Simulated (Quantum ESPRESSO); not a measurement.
# Strain and the band edges of LiBr

Aim: how do the band edges of LiBr move and split under small strains?

Program: Quantum ESPRESSO 7.5. Level of theory: DFT LDA, scalar-relativistic, plane waves, PseudoDojo norm-conserving pseudopotentials. Results are calculated unless marked as measured.

## (1) The starting structure

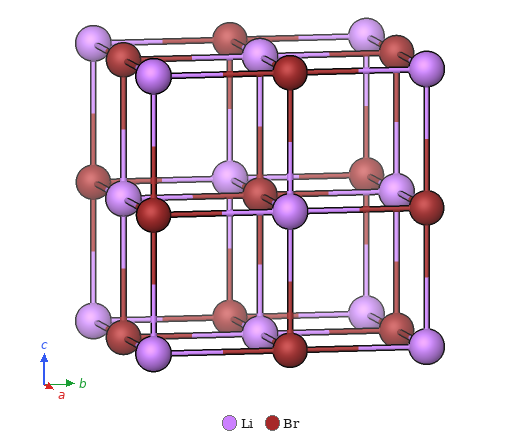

Start, viewed slightly off an axis; lithium purple, bromine red. This picture shows the conventional cell, with its axes. Some periodic images of atoms are drawn too.

## (2) Ground state

The self-consistent density of the unstrained cell, on which its band runs build.

Contents of scf.in:

```
 &control
    calculation='scf',
    prefix='x',
    outdir='./tmp',
    pseudo_dir='./pseudo',
    tprnfor=.true.,
    tstress=.true.,
 /
 &system
    ibrav=0,
    nat=2,
    ntyp=2,
    ecutwfc=74.0,
    occupations='fixed',
    nbnd=7,
 /
 &electrons
    conv_thr=1.0d-12,
    mixing_beta=0.7,
    electron_maxstep=100,
 /
ATOMIC_SPECIES
 Li      6.9400  Li.upf
 Br     79.9040  Br.upf
CELL_PARAMETERS angstrom
     0.000000000    2.750650000    2.750650000
     2.750650000    0.000000000    2.750650000
     2.750650000    2.750650000    0.000000000
ATOMIC_POSITIONS crystal
 Li     0.000000000   0.000000000   0.000000000
 Br     0.500000000   0.500000000   0.500000000
K_POINTS automatic
 8 8 8 0 0 0
```

The run is started by

```
$ OMP_NUM_THREADS=1 mpirun -n 4 pw.x -nk 4 -in scf.in > scf.out
```

The program printed:

```text
Program PWSCF v.7.5

     This program is part of the open-source Quantum ESPRESSO suite
     for quantum simulation of materials; please cite
         "P. Giannozzi et al., J. Phys.:Condens. Matter 21 395502 (2009);
         "P. Giannozzi et al., J. Phys.:Condens. Matter 29 465901 (2017);
         "P. Giannozzi et al., J. Chem. Phys. 152 154105 (2020);
     in publications or presentations arising from this work. More details at

     Message from routine setup:
[...]
Total force =     0.000000     Total SCF correction =     0.000000

     Computing stress (Cartesian axis) and pressure

          total   stress  (Ry/bohr**3)                   (kbar)     P=      -28.13
  -0.00019120   0.00000000  -0.00000000          -28.13        0.00       -0.00
   0.00000000  -0.00019120   0.00000000            0.00      -28.13        0.00
  -0.00000000   0.00000000  -0.00019120           -0.00        0.00      -28.13

     Writing all to output data dir ./tmp/x.save/ :
     XML data file, charge density, pseudopotentials, collected wavefunctions

   JOB DONE.
[key lines of the parts left out:]
!    total energy              =     -46.02898870 Ry
convergence has been achieved in   8 iterations
```

Elapsed: 5 s, on 4 MPI ranks of Intel Xeon Platinum 8259CL at 2.50GHz (Skylake/Cascade Lake), shared host; peak memory 0.08 GiB.

Numbers from this step:

```
free energy                  : -626.2563 eV
energy per atom              : -313.1281 eV
volume per atom              : 20.81 Å³
pressure                     : -2.813 GPa
gap on the ground-state mesh : 4.644 eV
```

At this level the gap is 4.64 eV on the k-mesh of the self-consistent run, which can miss the band edges.

## (3) Effective masses

Central differences along 13 directions give the curvature at each extremum. Two step lengths are used, which the caption names.

Contents of bands.in:

```
 &control
  verbosity = 'high'
    calculation='bands',
    prefix='x',
    outdir='./tmp',
    pseudo_dir='./pseudo',
 /
 &system
  nbnd = 13
    ibrav=0,
    nat=2,
    ntyp=2,
    ecutwfc=74.0,
    occupations='fixed',
 /
 &electrons
  diago_full_acc = .true.
  diago_thr_init = 1.0d-9
    conv_thr=1.0d-12,
    mixing_beta=0.7,
    electron_maxstep=100,
 /
ATOMIC_SPECIES
 Li      6.9400  Li.upf
 Br     79.9040  Br.upf
CELL_PARAMETERS angstrom
     0.000000000    2.750650000    2.750650000
     2.750650000    0.000000000    2.750650000
     2.750650000    2.750650000    0.000000000
ATOMIC_POSITIONS crystal
 Li     0.000000000   0.000000000   0.000000000
 Br     0.500000000   0.500000000   0.500000000
K_POINTS crystal
 159
   0.000000000  0.000000000  0.000000000 1
   0.000000000  0.003502236  0.003502236 1
   0.003502236  0.000000000  0.003502236 1
   0.003502236  0.003502236  0.000000000 1
   0.002476455  0.002476455  0.004952910 1
  -0.002476455  0.002476455  0.000000000 1
   0.002476455  0.004952910  0.002476455 1
  -0.002476455  0.000000000  0.002476455 1
      [... 151 more points cut here ...]
```

The run is started by

```
$ OMP_NUM_THREADS=1 mpirun -n 4 pw.x -nk 4 -in bands.in > bands.out
```

The program printed:

```text
[banner, memory and clock lines left out]
Program PWSCF v.7.5

     Atomic positions and unit cell read from directory:
     ./tmp/x.save/

     Message from routine setup:
     using ibrav=0 with symmetry is DISCOURAGED, use correct ibrav instead

     G-vector sticks info

     bravais-lattice index     =            0
     lattice parameter (alat)  =       7.3510  a.u.
     unit-cell volume          =     280.8876 (a.u.)^3
     number of atoms/cell      =            2
     number of atomic types    =            2
     number of electrons       =        10.00
[...]
k = 0.0000 0.0050-0.0000 (  2975 PWs)   bands (ev):

   -41.5386 -11.7333   1.7647   1.7651   1.7651   6.4103  12.1461  12.1472
    12.1472  13.7113  13.7190  13.7190  14.9419

          k = 0.0000 0.0000 0.0050 (  2975 PWs)   bands (ev):

   -41.5386 -11.7333   1.7647   1.7651   1.7651   6.4103  12.1461  12.1472
    12.1472  13.7113  13.7190  13.7190  14.9419

     [... levels at further points cut ...]
          k = 0.0286-0.1464 0.0892 (  3016 PWs)   bands (ev):

   -41.5383 -11.6524   1.0959   1.5826   1.7340   7.1196  11.1941  11.6415
    11.9687  12.4308  13.8596  14.3160  16.2286

     XML data file, pseudopotentials, collected wavefunctions
```

Wall time 26 s (4 MPI ranks); peak memory 0.09 GiB; 1.7 min of CPU time.

Numbers from this step:

| Item | Value |
| --- | --- |
| gap | 4.637 eV |
| least direct gap at the extrema | 4.644 eV |

Principal masses from central differences at 0.008 and 0.03 1/Å; none where several bands meet, where no mass tensor could be fitted or where the gap at the point is too small for a parabola; 0.04 and 0.08 1/Å away from Γ, extrapolated to zero step, since the plane-wave count jumps with k. Band extrema:

```csv
band,point,k1,k2,k3,valleys in the zone,degeneracy,E - E_VBM (eV),direct gap there (eV),m1 (m_e),m2 (m_e),m3 (m_e),DOS mass of one valley (m_e),conductivity mass (m_e),non-parabolicity (1/eV)
conduction,Γ,0,0,0,1,1,4.637,4.644,0.337,0.337,0.337,0.337,0.337,-
conduction,L,0,0,0.5,4,1,5.348,5.617,0.276,0.276,1.4,0.474,0.376,-
valence,Γ-K 0.22,0,0.0833,-0.0833,12,1,0,5.29,0.464,1.69,10.1,2,1.05,-
```

The refined gap is 4.637 eV, 7 meV under the value on the ground-state mesh, which misses an extremum.

## (4) Ground state of the strained cell: uniform, +1 %

Uniform scaling of the cell gives the volume potentials and the stiffness against it.

The cell differs from the one that the last finished run ended in (a 3.890 → 3.929 Å, b 3.890 → 3.929 Å, c 3.890 → 3.929 Å).

Edit scf.in of step 2 so:

```diff
@@ -17,3 +17,3 @@
  &electrons
-    conv_thr=1.0d-12,
+    conv_thr=1.0d-10,
     mixing_beta=0.7,
@@ -25,5 +25,5 @@
 CELL_PARAMETERS angstrom
-     0.000000000    2.750650000    2.750650000
-     2.750650000    0.000000000    2.750650000
-     2.750650000    2.750650000    0.000000000
+     0.000000000    2.778156500    2.778156500
+     2.778156500    0.000000000    2.778156500
+     2.778156500    2.778156500    0.000000000
 ATOMIC_POSITIONS crystal
@@ -32,2 +32,2 @@
 K_POINTS automatic
- 8 8 8 0 0 0
+ 6 6 6 0 0 0
```

The run is started by

```
$ OMP_NUM_THREADS=1 mpirun -n 4 pw.x -nk 4 -in scf.in > scf.out
```

The program printed:

```text
[banner, memory and clock lines left out]
Program PWSCF v.7.5

     Message from routine setup:
     using ibrav=0 with symmetry is DISCOURAGED, use correct ibrav instead

     G-vector sticks info

     bravais-lattice index     =            0
     lattice parameter (alat)  =       7.4246  a.u.
     unit-cell volume          =     289.3988 (a.u.)^3
     number of atoms/cell      =            2
     number of atomic types    =            2
     number of electrons       =        10.00
[...]
atom    2 type  2   force =     0.00000000    0.00000000    0.00000000

     Total force =     0.000000     Total SCF correction =     0.000000

     Computing stress (Cartesian axis) and pressure

          total   stress  (Ry/bohr**3)                   (kbar)     P=      -33.65
  -0.00022873   0.00000000  -0.00000000          -33.65        0.00       -0.00
   0.00000000  -0.00022873  -0.00000000            0.00      -33.65       -0.00
  -0.00000000  -0.00000000  -0.00022873           -0.00       -0.00      -33.65

     XML data file, charge density, pseudopotentials, collected wavefunctions
[key lines of the parts left out:]
!    total energy              =     -46.02717702 Ry
convergence has been achieved in   6 iterations
```

It took 2.9 s on 4 MPI ranks; peak memory 0.4 GiB; 11 s of CPU time.

The run ends at a pressure of -3.36 GPa.

## (5) Strained cell: uniform, +1 %

The levels at the band extrema in this cell.

Contents of bands.in:

```
 &control
  verbosity = 'high'
    calculation='bands',
    prefix='x',
    outdir='./tmp',
    pseudo_dir='./pseudo',
 /
 &system
  nbnd = 11
    ibrav=0,
    nat=2,
    ntyp=2,
    ecutwfc=74.0,
    occupations='fixed',
 /
 &electrons
  diago_full_acc = .true.
  diago_thr_init = 1.0d-9
    conv_thr=1.0d-10,
    mixing_beta=0.7,
    electron_maxstep=100,
 /
ATOMIC_SPECIES
 Li      6.9400  Li.upf
 Br     79.9040  Br.upf
CELL_PARAMETERS angstrom
     0.000000000    2.778156500    2.778156500
     2.778156500    0.000000000    2.778156500
     2.778156500    2.778156500    0.000000000
ATOMIC_POSITIONS crystal
 Li     0.000000000   0.000000000   0.000000000
 Br     0.500000000   0.500000000   0.500000000
K_POINTS crystal
 7
   0.000000000  0.000000000  0.000000000 1
   0.000000000 -0.083290109  0.083290109 1
  -0.083290109  0.000000000  0.083290109 1
  -0.083290109  0.083290109  0.000000000 1
  -0.083290109 -0.166580218 -0.083290109 1
  -0.083290109 -0.083290109 -0.166580218 1
  -0.166580218 -0.083290109 -0.083290109 1
```

The run is started by

```
$ OMP_NUM_THREADS=1 mpirun -n 4 pw.x -nk 4 -in bands.in > bands.out
```

The program printed:

```text
[banner, memory and clock lines left out]
Program PWSCF v.7.5

     Atomic positions and unit cell read from directory:
     ./tmp/x.save/

     Message from routine setup:
     using ibrav=0 with symmetry is DISCOURAGED, use correct ibrav instead

     G-vector sticks info

     bravais-lattice index     =            0
     lattice parameter (alat)  =       7.4246  a.u.
     unit-cell volume          =     289.3988 (a.u.)^3
     number of atoms/cell      =            2
     number of atomic types    =            2
     number of electrons       =        10.00
[...]
11.6260  12.1180  13.4600

          k = 0.1178 0.0000-0.1178 (  3114 PWs)   bands (ev):

   -41.8368 -11.8200   0.9047   1.3323   1.5184   6.6746  10.9505  11.5029
    11.6260  12.1180  13.4600

          k = 0.1178-0.1178-0.0000 (  3114 PWs)   bands (ev):

   -41.8368 -11.8200   0.9047   1.3323   1.5184   6.6746  10.9505  11.5029
    11.6260  12.1180  13.4600

     [... levels at further points cut ...]
          k =-0.0000-0.1178-0.1178 (  3114 PWs)   bands (ev):

   -41.8368 -11.8200   0.9047   1.3323   1.5184   6.6746  10.9505  11.5029
    11.6260  12.1180  13.4600

     XML data file, pseudopotentials, collected wavefunctions
```

It took 2 s on 4 MPI ranks; peak memory 0.4 GiB.

From the highest filled level of the list; bands 1 to 5 are filled. Levels at the listed points:

```csv
k1,k2,k3,band 3 (eV),band 4 (eV),band 5 (eV),band 6 (eV),band 7 (eV),band 8 (eV)
0,0,0,-0.0063,-0.0063,-0.0063,4.512,10.35,10.35
0,-0.0833,0.0833,-0.6137,-0.1861,0,5.156,9.432,9.984
-0.0833,0,0.0833,-0.6137,-0.1861,0,5.156,9.432,9.984
-0.0833,0.0833,0,-0.6137,-0.1861,0,5.156,9.432,9.984
-0.0833,-0.1666,-0.0833,-0.6137,-0.1861,0,5.156,9.432,9.984
-0.0833,-0.0833,-0.1666,-0.6137,-0.1861,0,5.156,9.432,9.984
-0.1666,-0.0833,-0.0833,-0.6137,-0.1861,0,5.156,9.432,9.984
```

## (6) Ground state of the strained cell: uniform, -1 %

The same strain reversed: the difference of the two runs gives the linear term.

The cell differs from the one that the last finished run ended in (a 3.929 → 3.851 Å, b 3.929 → 3.851 Å, c 3.929 → 3.851 Å).

Edit scf.in of step 4 so:

```diff
@@ -25,5 +25,5 @@
 CELL_PARAMETERS angstrom
-     0.000000000    2.778156500    2.778156500
-     2.778156500    0.000000000    2.778156500
-     2.778156500    2.778156500    0.000000000
+     0.000000000    2.723143500    2.723143500
+     2.723143500    0.000000000    2.723143500
+     2.723143500    2.723143500    0.000000000
 ATOMIC_POSITIONS crystal
```

The run is started by

```
$ OMP_NUM_THREADS=1 mpirun -n 4 pw.x -nk 4 -in scf.in > scf.out
```

The program printed:

```text
[banner, memory and clock lines left out]
Program PWSCF v.7.5

     Message from routine setup:
     using ibrav=0 with symmetry is DISCOURAGED, use correct ibrav instead

     G-vector sticks info

     bravais-lattice index     =            0
     lattice parameter (alat)  =       7.2775  a.u.
     unit-cell volume          =     272.5450 (a.u.)^3
     number of atoms/cell      =            2
     number of atomic types    =            2
     number of electrons       =        10.00
[...]
atom    2 type  2   force =    -0.00000000   -0.00000000    0.00000000

     Total force =     0.000000     Total SCF correction =     0.000000

     Computing stress (Cartesian axis) and pressure

          total   stress  (Ry/bohr**3)                   (kbar)     P=      -21.50
  -0.00014613   0.00000000   0.00000000          -21.50        0.00        0.00
   0.00000000  -0.00014613  -0.00000000            0.00      -21.50       -0.00
   0.00000000  -0.00000000  -0.00014613            0.00       -0.00      -21.50

     XML data file, charge density, pseudopotentials, collected wavefunctions
[key lines of the parts left out:]
!    total energy              =     -46.03036623 Ry
convergence has been achieved in   6 iterations
```

Wall time 2.6 s (4 MPI ranks); peak memory 0.4 GiB.

The run ends at a pressure of -2.15 GPa.

## (7) Strained cell: uniform, -1 %

Edit bands.in of step 5 so:

```diff
@@ -26,5 +26,5 @@
 CELL_PARAMETERS angstrom
-     0.000000000    2.778156500    2.778156500
-     2.778156500    0.000000000    2.778156500
-     2.778156500    2.778156500    0.000000000
+     0.000000000    2.723143500    2.723143500
+     2.723143500    0.000000000    2.723143500
+     2.723143500    2.723143500    0.000000000
 ATOMIC_POSITIONS crystal
```

The run is started by

```
$ OMP_NUM_THREADS=1 mpirun -n 4 pw.x -nk 4 -in bands.in > bands.out
```

The program printed:

```text
[banner, memory and clock lines left out]
Program PWSCF v.7.5

     Atomic positions and unit cell read from directory:
     ./tmp/x.save/

     Message from routine setup:
     using ibrav=0 with symmetry is DISCOURAGED, use correct ibrav instead

     G-vector sticks info

     bravais-lattice index     =            0
     lattice parameter (alat)  =       7.2775  a.u.
     unit-cell volume          =     272.5450 (a.u.)^3
     number of atoms/cell      =            2
     number of atomic types    =            2
     number of electrons       =        10.00
[...]
12.2709  12.7044  14.1413

          k = 0.1178 0.0000-0.1178 (  2888 PWs)   bands (ev):

   -41.2328 -11.4906   1.3743   1.8292   2.0391   7.4692  11.5277  12.1565
    12.2709  12.7044  14.1413

          k = 0.1178-0.1178-0.0000 (  2888 PWs)   bands (ev):

   -41.2328 -11.4906   1.3743   1.8292   2.0391   7.4692  11.5277  12.1565
    12.2709  12.7044  14.1413

     [... levels at further points cut ...]
          k =-0.0000-0.1178-0.1178 (  2888 PWs)   bands (ev):

   -41.2328 -11.4906   1.3743   1.8292   2.0391   7.4692  11.5277  12.1565
    12.2709  12.7044  14.1413

     XML data file, pseudopotentials, collected wavefunctions
```

Elapsed: 1.9 s, on 4 MPI ranks; peak memory 0.4 GiB; 6.9 s of CPU time.

From the highest filled level of the list; bands 1 to 5 are filled. Levels at the listed points:

```csv
k1,k2,k3,band 3 (eV),band 4 (eV),band 5 (eV),band 6 (eV),band 7 (eV),band 8 (eV)
0,0,0,-0.0077,-0.0077,-0.0077,4.77,10.4,10.4
0,-0.0833,0.0833,-0.6648,-0.2099,0,5.43,9.489,10.12
-0.0833,0,0.0833,-0.6648,-0.2099,0,5.43,9.489,10.12
-0.0833,0.0833,0,-0.6648,-0.2099,0,5.43,9.489,10.12
-0.0833,-0.1666,-0.0833,-0.6648,-0.2099,0,5.43,9.489,10.12
-0.0833,-0.0833,-0.1666,-0.6648,-0.2099,0,5.43,9.489,10.12
-0.1666,-0.0833,-0.0833,-0.6648,-0.2099,0,5.43,9.489,10.12
```

## (8) Ground state of the strained cell: along z, +1 %

A stretch along z lowers the symmetry: it can split degenerate edges and shift valleys on the z axis against those on x and y.

The cell differs from the one that the last finished run ended in (a 3.851 → 3.910 Å, b 3.851 → 3.910 Å, c 3.851 → 3.890 Å, γ 60.0 → 59.7°).

Edit scf.in of step 6 so:

```diff
@@ -25,5 +25,5 @@
 CELL_PARAMETERS angstrom
-     0.000000000    2.723143500    2.723143500
-     2.723143500    0.000000000    2.723143500
-     2.723143500    2.723143500    0.000000000
+     0.000000000    2.750650000    2.778156500
+     2.750650000    0.000000000    2.778156500
+     2.750650000    2.750650000    0.000000000
 ATOMIC_POSITIONS crystal
```

The run is started by

```
$ OMP_NUM_THREADS=1 mpirun -n 4 pw.x -nk 4 -in scf.in > scf.out
```

The program printed:

```text
[banner, memory and clock lines left out]
Program PWSCF v.7.5

     Message from routine setup:
     using ibrav=0 with symmetry is DISCOURAGED, use correct ibrav instead

     G-vector sticks info

     bravais-lattice index     =            0
     lattice parameter (alat)  =       7.3879  a.u.
     unit-cell volume          =     283.6965 (a.u.)^3
     number of atoms/cell      =            2
     number of atomic types    =            2
     number of electrons       =        10.00
[...]
atom    2 type  2   force =     0.00000000    0.00000000    0.00000000

     Total force =     0.000000     Total SCF correction =     0.000000

     Computing stress (Cartesian axis) and pressure

          total   stress  (Ry/bohr**3)                   (kbar)     P=      -29.98
  -0.00019945  -0.00000000   0.00000000          -29.34       -0.00        0.00
  -0.00000000  -0.00019945   0.00000000           -0.00      -29.34        0.00
   0.00000000   0.00000000  -0.00021241            0.00        0.00      -31.25

     XML data file, charge density, pseudopotentials, collected wavefunctions
[key lines of the parts left out:]
!    total energy              =     -46.02839603 Ry
convergence has been achieved in   6 iterations
```

Run time: 4.3 s. Hardware: 4 MPI ranks; peak memory 0.4 GiB.

The run ends at a pressure of -3.00 GPa.

## (9) Strained cell: along z, +1 %

Edit bands.in of step 7 so:

```diff
@@ -26,5 +26,5 @@
 CELL_PARAMETERS angstrom
-     0.000000000    2.723143500    2.723143500
-     2.723143500    0.000000000    2.723143500
-     2.723143500    2.723143500    0.000000000
+     0.000000000    2.750650000    2.778156500
+     2.750650000    0.000000000    2.778156500
+     2.750650000    2.750650000    0.000000000
 ATOMIC_POSITIONS crystal
```

The run is started by

```
$ OMP_NUM_THREADS=1 mpirun -n 4 pw.x -nk 4 -in bands.in > bands.out
```

The program printed:

```text
[banner, memory and clock lines left out]
Program PWSCF v.7.5

     Atomic positions and unit cell read from directory:
     ./tmp/x.save/

     Message from routine setup:
     using ibrav=0 with symmetry is DISCOURAGED, use correct ibrav instead

     G-vector sticks info

     bravais-lattice index     =            0
     lattice parameter (alat)  =       7.3879  a.u.
     unit-cell volume          =     283.6965 (a.u.)^3
     number of atoms/cell      =            2
     number of atomic types    =            2
     number of electrons       =        10.00
[...]
11.8427  12.2961  13.6919

          k = 0.1184-0.0000-0.1172 (  3039 PWs)   bands (ev):

   -41.6384 -11.7131   1.0635   1.4826   1.6895   6.9315  11.1497  11.6906
    11.8427  12.2961  13.6919

          k = 0.1184-0.1184-0.0000 (  3042 PWs)   bands (ev):

   -41.6384 -11.7125   1.0412   1.5134   1.6809   6.9309  11.1152  11.7116
    11.8805  12.3374  13.6652

     [... levels at further points cut ...]
          k = 0.0000-0.1184-0.1172 (  3039 PWs)   bands (ev):

   -41.6384 -11.7131   1.0635   1.4826   1.6895   6.9315  11.1497  11.6906
    11.8427  12.2961  13.6919

     XML data file, pseudopotentials, collected wavefunctions
```

Elapsed: 1.9 s, on 4 MPI ranks; peak memory 0.4 GiB.

From the highest filled level of the list; bands 1 to 5 are filled. Levels at the listed points:

```csv
k1,k2,k3,band 3 (eV),band 4 (eV),band 5 (eV),band 6 (eV),band 7 (eV),band 8 (eV)
0,0,0,-0.029,-0.029,0,4.582,10.3,10.38
0,-0.0833,0.0833,-0.6357,-0.2165,-0.0097,5.232,9.451,9.991
-0.0833,0,0.0833,-0.6357,-0.2165,-0.0097,5.232,9.451,9.991
-0.0833,0.0833,0,-0.6579,-0.1858,-0.0182,5.232,9.416,10.01
-0.0833,-0.1666,-0.0833,-0.6357,-0.2165,-0.0097,5.232,9.451,9.991
-0.0833,-0.0833,-0.1666,-0.6579,-0.1858,-0.0182,5.232,9.416,10.01
-0.1666,-0.0833,-0.0833,-0.6357,-0.2165,-0.0097,5.232,9.451,9.991
```

[end of part 1 of 2]

[Launcher and loader lines and one remark on files are left out of these logs.]

[Logs are printed without paths, hosts, clocks, repeated set-up lines and the standing remarks that a program may print on its own settings, such as how far it seeks lower states.]

[Hosts, paths, dates, database ids (printed as entryN), source tags and the programs' standing remarks are cut or masked in the printed files.]
